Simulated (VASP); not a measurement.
# Si: NMR shieldings

Aim: NMR shielding tensors and field gradients of Si. The cell has space group Fd-3m, a computed entry that need not be the common form of this compound. The start is a computed cell from the Materials Project.

Main program and level: VASP 6.6.1; PBE; plane waves and PAW (Si), in the first sound run; inputs show where later runs differ.

### Step 1. Set-up

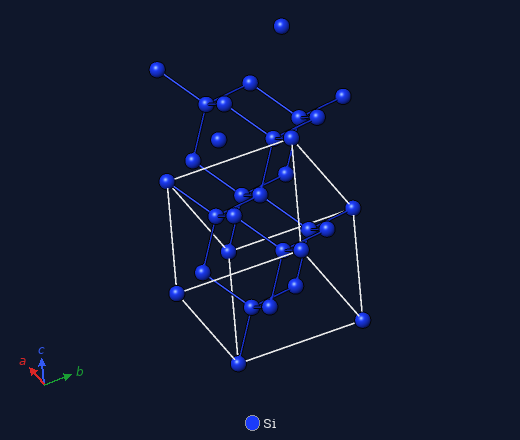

The starting structure, seen from a free direction (silicon blue). 1×1×2 cells are drawn. This picture shows the conventional cell, with its axes. Bonds to atoms that aren't drawn are left out. Some periodic images of atoms are drawn too.

### Step 2. Ground state

Linear response needs an insulator, so the gap is checked first.

File INCAR:

```
SYSTEM = Si
PREC = Accurate
ENCUT = 400
EDIFF = 1E-07
NELM = 100
ISMEAR = 0
SIGMA = 0.01
LREAL = .FALSE.
ALGO = Normal
GGA = PE
NBANDS = 10
LORBIT = 11
LWAVE = .FALSE.
LCHARG = .FALSE.
KPAR = 2
```

File POSCAR:

```
Si
1.0
    0.0000000000      2.7218511865      2.7218511865
    2.7218511865      0.0000000000      2.7218511865
    2.7218511865      2.7218511865      0.0000000000
Si
2
Direct
    0.5000000000      0.5000000000      0.5000000000
    0.7500000000      0.7500000000      0.7500000000
```

File KPOINTS:

```
Automatic mesh
0
Gamma
7 7 7
0 0 0
```

The projector-augmented-wave data sets are Si (PBE family, release 64).

Run with:

```bash
$ mpirun -np 2 vasp_std
```

Output:

```text
[banner, memory and clock lines left out]
running    2 mpi-ranks, on    1 nodes
 distrk:  each k-point on    1 cores,    2 groups
 distr:  one band on    1 cores,    1 groups

 POSCAR found type information on POSCAR Si
 POSCAR found :  1 types and       2 ions
 LDA part: xc-table for (Slater+PW92), standard interpolation
 POSCAR, INCAR and KPOINTS ok, starting setup
 FFT: planning ... GRIDC
 FFT: planning ... GRID_SOFT
 FFT: planning ... GRID
 WAVECAR not read
 entering main loop
       N       E                     dE             d eps       ncg     rms          rms(c)
DAV:   1     0.444995731279E+01    0.44500E+01   -0.28709E+03   400   0.520E+02
DAV:   2    -0.105428479951E+02   -0.14993E+02   -0.14303E+02   572   0.769E+01
DAV:   3    -0.110124506389E+02   -0.46960E+00   -0.46853E+00   494   0.120E+01
DAV:   4    -0.110157350075E+02   -0.32844E-02   -0.32839E-02   498   0.128E+00
DAV:   5    -0.110157639714E+02   -0.28964E-04   -0.28963E-04   492   0.106E-01    0.484E+00
DAV:   6    -0.108929908853E+02    0.12277E+00   -0.73073E-02   448   0.119E+00    0.295E+00
DAV:   7    -0.108366918009E+02    0.56299E-01   -0.14045E-01   470   0.176E+00    0.181E-01
DAV:   8    -0.108379044529E+02   -0.12127E-02   -0.50273E-03   454   0.415E-01    0.799E-02
DAV:   9    -0.108381088102E+02   -0.20436E-03   -0.19966E-04   526   0.912E-02    0.586E-02
DAV:  10    -0.108381337020E+02   -0.24892E-04   -0.23963E-05   470   0.299E-02    0.623E-03
DAV:  11    -0.108381340623E+02   -0.36023E-06   -0.14807E-06   518   0.687E-03    0.292E-03
DAV:  12    -0.108381342966E+02   -0.23438E-06   -0.46809E-07   432   0.449E-03    0.123E-03
DAV:  13    -0.108381343172E+02   -0.20526E-07   -0.28395E-09   248   0.392E-04
   1 F= -.10838134E+02 E0= -.10838134E+02  d E =-.639665E-49
```

Wall time 2.4 s (2 MPI ranks of Intel Xeon 6975P-C (Granite Rapids), shared host); peak memory 0.26 GiB.

Lines that name or quote the potential files are left out of all logs, and their timing lines are given in words.

From OUTCAR (step 2):

```text
ion  position               nearest neighbor table
   1  0.500  0.500  0.500-   2 2.36   2 2.36   2 2.36   2 2.36
   2  0.750  0.750  0.750-   1 2.36   1 2.36   1 2.36   1 2.36

  LATTYP: Found a face centered cubic cell.
 ALAT       =     5.4437023730

 Subroutine GETGRP returns: Found 48 space group operations
 (whereof 24 operations were pure point group operations)

The static configuration has the point symmetry T_d .
 The point group associated with its full space group is O_h .

 Found     20 irreducible k-points:

   k-points           NKPTS =     20   k-points in BZ     NKDIM =     20   number of bands    NBANDS=     10

   dimension x,y,z NGX =    28 NGY =   28 NGZ =   28
   dimension x,y,z NGXF=    56 NGYF=   56 NGZF=   56

   ENCUT  =  400.0 eV  29.40 Ry    5.42 a.u.   6.28  6.28  6.28*2*pi/ulx,y,z

   NELECT =       8.0000    total number of electrons

 k-points in reciprocal lattice and weights: Automatic mesh
   0.00000000  0.00000000  0.00000000       0.003
   0.14285714  0.00000000  0.00000000       0.023
   0.28571429  0.00000000  0.00000000       0.023
   0.42857143  0.00000000  0.00000000       0.023
   0.14285714  0.14285714  0.00000000       0.017
   0.28571429  0.14285714  0.00000000       0.070
   0.42857143  0.14285714  0.00000000       0.070
  -0.42857143  0.14285714  0.00000000       0.070
  -0.28571429  0.14285714  0.00000000       0.070
[...]
-0.42857143  0.42857143  0.14285714       0.070
  -0.28571429  0.42857143  0.14285714       0.070

 average (electrostatic) potential at core
       1 -83.3230       2 -83.3230

 E-fermi :   5.8589

 k-point     1 :       0.0000    0.0000    0.0000
  band No.  band energies     occupation
      1      -6.1518      2.00000
      2       5.7572      2.00000
      3       5.7572      2.00000
      4       5.7572      2.00000
      5       8.3187      0.00000
      6       8.3187      0.00000
      7       8.3187      0.00000
      8       9.0484      0.00000
      9      13.4740      0.00000
    ...

 k-point     2 :       0.1429    0.0000    0.0000
  band No.  band energies     occupation
      1      -5.8873      2.00000
      2       3.8306      2.00000
      3       5.4028      2.00000
      4       5.4028      2.00000
      5       8.1783      0.00000
      6       8.8367      0.00000
      7       8.8367      0.00000
      8      10.7258      0.00000
      9      12.9186      0.00000
    ...

 k-point     3 :       0.2857    0.0000    0.0000
  band No.  band energies     occupation
      1      -5.1253      2.00000
      2       1.2228      2.00000
      3       4.8900      2.00000
      4       4.8900      2.00000
      5       7.6395      0.00000
      6       9.2892      0.00000
      7       9.2892      0.00000
      8      13.1711      0.00000
      9      13.2076      0.00000
    ...

  Total        0.3199918      0.3199918      0.3199918      0.0000000     -0.0000000      0.0000000
  in kB       12.7123649     12.7123649     12.7123649      0.0000000     -0.0000000      0.0000000
  external PRESSURE =      12.7123649 kB  Pullay stress =       0.0000000 kB

  energy-cutoff  :      400.00
  volume of cell :       40.33
      direct lattice vectors                 reciprocal lattice vectors
     0.000000000  2.721851186  2.721851186    -0.183698507  0.183698507  0.183698507
     2.721851186  0.000000000  2.721851186     0.183698507 -0.183698507  0.183698507
     2.721851186  2.721851186  0.000000000     0.183698507  0.183698507 -0.183698507

 POSITION                                       TOTAL-FORCE (eV/Angst)
 -----------------------------------------------------------------------------------
      2.72185      2.72185      2.72185        -0.000000     -0.000000     -0.000000
      4.08278      4.08278      4.08278         0.000000      0.000000      0.000000
 -----------------------------------------------------------------------------------
    total drift:                               -0.000000      0.000000     -0.000000

  FREE ENERGIE OF THE ION-ELECTRON SYSTEM (eV)
  ---------------------------------------------------
  free  energy   TOTEN  =       -10.8381343172 eV

  energy  without entropy=      -10.8381343172  energy(sigma->0) =      -10.83813432

 total charge
# of ion       s       p       d       tot
------------------------------------------
    1        0.750   0.939   0.000   1.689
    2        0.750   0.939   0.000   1.689
--------------------------------------------------
tot          1.500   1.878   0.000   3.377

[... 3 further parts left out ...]
```

The gap is read on the k-mesh alone, so it is an upper bound where the band edges lie off the mesh.

This step gave:

```yaml
free_energy_toten: -10.84 eV
fermi_energy: 5.859 eV
pressure: 1.271 GPa
gap_on_the_k_mesh: 0.5858 eV
least_direct_gap_on_the_k_mesh: 2.561 eV
```

The cell has a gap of 0.586 eV on this mesh.

(Part 1 of 4 ends here.)

[Lines on the potential files, build, host, timing and source positions are cut from VASP's logs without a mark.]

[Logs are printed without paths, hosts, clocks, repeated set-up lines and the standing remarks that a program may print on its own settings, such as how far it seeks lower states.]

[Hosts, paths, dates, database ids (printed as entryN), source tags and the programs' standing remarks are cut or masked in the printed files.]
